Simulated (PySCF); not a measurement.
**CO2 (carbon dioxide) at wB97X/cc-pVTZ**

What is the vertical ionisation energy of CO2 (carbon dioxide) at wB97X/cc-pVTZ? 

The calculation is run with PySCF 2.14.0.

1 further run of the same task is left out (set aside as unsound or not needed).

**Experimental background.**

From NIST CCCBDB, for the gas: vertical ionisation energy 13.78 eV.

The results are compared with them further down.

## (1) Starting point

The species is CO2 (3 atoms), meant as a singlet with charge 0. As SMILES, `O=C=O`. The coordinates come from a PBE0-D4/def2-TZVP relaxation.

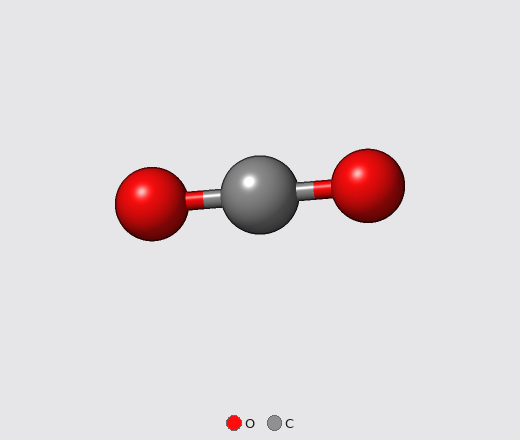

Viewed from a chosen angle; oxygen red, carbon grey.

## (2) A single-point energy at wB97X/cc-pVTZ

input.py

```python
from pyscf import gto, dft

molecule = gto.Mole()
molecule.atom = '''
O        0.371620      -1.091900       0.088230
C        0.000120       0.000050       0.000070
O       -0.371750       1.091850      -0.088290
'''
molecule.max_memory = 1860
molecule.verbose = 4
molecule.basis = 'cc-pvtz'
molecule.build()

mf = dft.RKS(molecule, xc='wb97x')
mf.grids.level = 5
mf.conv_tol = 1e-10
mf.kernel()
if not mf.converged:
    mf = mf.newton().run(mf.mo_coeff, mf.mo_occ)

energy = mf.e_tot
print('E(%s) = %.9f' % ('WB97X', energy))
```

Started as:

```console
$ OMP_NUM_THREADS=1 python input.py
```

The program printed:

```text
PySCF version 2.14.0

[INPUT] num. atoms = 3
[INPUT] num. electrons = 22
[INPUT] charge = 0
[INPUT] spin (= nelec alpha-beta = 2S) = 0
[INPUT] symmetry False subgroup None
[INPUT] Mole.unit = angstrom
[INPUT] Symbol           X                Y                Z      unit          X                Y                Z       unit  Magmom
[INPUT]  1 O      0.371620000000  -1.091900000000   0.088230000000 AA    0.702260022411  -2.063391955413   0.166730535970 Bohr   0.0
[INPUT]  2 C      0.000120000000   0.000050000000   0.000070000000 AA    0.000226767135   0.000094486306   0.000132280829 Bohr   0.0
[INPUT]  3 O     -0.371750000000   1.091850000000  -0.088290000000 AA   -0.702505686807   2.063297469106  -0.166843919538 Bohr   0.0

nuclear repulsion = 58.5547118769778
number of shells = 27
number of NR pGTOs = 126
number of NR cGTOs = 90
basis = cc-pvtz
ecp = {}

******** <class 'pyscf.dft.rks.RKS'> ********
method = RKS
initial guess = minao
damping factor = 0
level_shift factor = 0
DIIS = <class 'pyscf.scf.diis.CDIIS'>
diis_start_cycle = 1
diis_space = 8
diis_damp = 0
SCF conv_tol = 1e-10
SCF conv_tol_grad = None
SCF max_cycles = 50
direct_scf = True
direct_scf_tol = 1e-13
XC library pyscf.dft.libxc version 7.0.0
    S. Lehtola, C. Steigemann, M. J.T. Oliveira, and M. A.L. Marques.,  SoftwareX 7, 1–5 (2018)
XC functionals = wb97x
radial grids:
    Treutler-Ahlrichs [JCP 102, 346 (1995); DOI:10.1063/1.469408] (M4) radial grids

becke partition: Becke, JCP 88, 2547 (1988); DOI:10.1063/1.454033
pruning grids: <function nwchem_prune>
grids dens level: 5
symmetrized grids: False
atomic radii adjust function: <function treutler_atomic_radii_adjust>
small_rho_cutoff = 0
Set gradient conv threshold to 1e-05
Initial guess from minao.
tot grids = 128936
init E= -189.094637748929
  HOMO = -0.464688095568143  LUMO = 0.0535663572426948  gap/eV = 14.10242
cycle= 1 E= -188.460438222884  delta_E= 0.634  |g|= 0.897  |ddm|= 1.59
  HOMO = -0.415134209980089  LUMO = 0.10522947029708  gap/eV = 14.15982
cycle= 2 E= -188.412217235104  delta_E= 0.0482  |g|= 1.13  |ddm|= 0.718
  HOMO = -0.483540595658996  LUMO = 0.125495701344108  gap/eV = 16.57272
cycle= 3 E= -188.60973522709  delta_E= -0.198  |g|= 0.038  |ddm|= 0.359
  HOMO = -0.478322268393454  LUMO = 0.134467018674204  gap/eV = 16.67485
cycle= 4 E= -188.609990658027  delta_E= -0.000255  |g|= 0.0113  |ddm|= 0.0231
  HOMO = -0.480232146135439  LUMO = 0.133458772500593  gap/eV = 16.69938
cycle= 5 E= -188.610021116199  delta_E= -3.05e-05  |g|= 0.00242  |ddm|= 0.00875
  HOMO = -0.479682778710181  LUMO = 0.134015883939261  gap/eV = 16.69959
cycle= 6 E= -188.610022853699  delta_E= -1.74e-06  |g|= 0.000437  |ddm|= 0.00231
  HOMO = -0.479783610346862  LUMO = 0.133858886650964  gap/eV = 16.69806
cycle= 7 E= -188.610022930246  delta_E= -7.65e-08  |g|= 5.58e-05  |ddm|= 0.000557
  HOMO = -0.479786962006556  LUMO = 0.133860960802045  gap/eV = 16.69821
cycle= 8 E= -188.610022931612  delta_E= -1.37e-09  |g|= 3.45e-05  |ddm|= 0.000105
  HOMO = -0.479787205650653  LUMO = 0.133861230519753  gap/eV = 16.69822
cycle= 9 E= -188.61002293179  delta_E= -1.78e-10  |g|= 1.26e-05  |ddm|= 1.82e-05
  HOMO = -0.4797874657441  LUMO = 0.133861389727005  gap/eV = 16.69824
cycle= 10 E= -188.61002293182  delta_E= -3.06e-11  |g|= 5.08e-07  |ddm|= 9.32e-06
  HOMO = -0.479787440747931  LUMO = 0.133861355822074  gap/eV = 16.69823
Extra cycle  E= -188.610022931819  delta_E= 7.39e-13  |g|= 3.84e-07  |ddm|= 1.09e-06
converged SCF energy = -188.610022931819
E(WB97X) = -188.610022932
```

Run time: 12 s. Hardware: 1 thread of Arm Neoverse V1, shared host; peak memory 0.43 GiB.

## (3) The doublet cation

run.py

```python
from pyscf import gto, dft

system = gto.M(
    atom='''
O      0.702260    -2.063392     0.166731
C      0.000227     0.000094     0.000132
O     -0.702506     2.063297    -0.166844
''',
    max_memory=1860,
    spin=1,
    charge=1,
    unit='bohr',
    basis='cc-pvtz',
    verbose=3,
)

myscf = dft.UKS(system, xc='wb97x')
myscf.conv_tol = 1e-10
myscf.grids.level = 5
myscf.kernel()
if not myscf.converged:
    myscf = myscf.newton().run(myscf.mo_coeff, myscf.mo_occ)

e_final = myscf.e_tot
print(f'total energy: {e_final:.8f} hartree')
```

Started as:

```console
$ OMP_NUM_THREADS=1 python run.py
```

The program printed:

```text
WARN: HOMO -0.464688113324206 >= LUMO -0.464688113324205

converged SCF energy = -188.103185371582  <S^2> = 0.78762541  2S+1 = 2.037278
total energy: -188.10318537 hartree
```

It took 21 s on 1 thread of Arm Neoverse V1, shared host; peak memory 0.44 GiB.

## (4) What came out

At wB97X/cc-pVTZ:

| quantity | value |
| --- | --- |
| singlet CO2: total energy | -188.61002 Eh |
| singlet CO2: dipole moment | 0.00 D |
| singlet CO2: HOMO energy | -13.06 eV |
| singlet CO2: LUMO energy | 3.64 eV |
| singlet CO2: HOMO–LUMO gap | 16.70 eV |
| doublet cation: total energy | -188.10319 Eh |
| doublet cation: HOMO energy (highest over α and β) | -22.87 eV |
| doublet cation: LUMO energy (lowest over α and β) | -14.48 eV |
| doublet cation: ⟨S²⟩ | 0.788 |
| vertical ionisation energy (to the doublet cation) | 13.792 eV |

In words: Removing an electron at fixed nuclei costs 13.79 eV (318 kcal/mol). −ε(HOMO) before ionisation, 13.06 eV, is 0.74 eV below this ionisation energy. The measured vertical value is 13.78 eV (NIST CCCBDB): this level is 0.01 eV (0.1 %) too high. Mulliken charges (doublet cation) run from +0.24 on O1 to +0.51 on C2; they depend strongly on the basis.
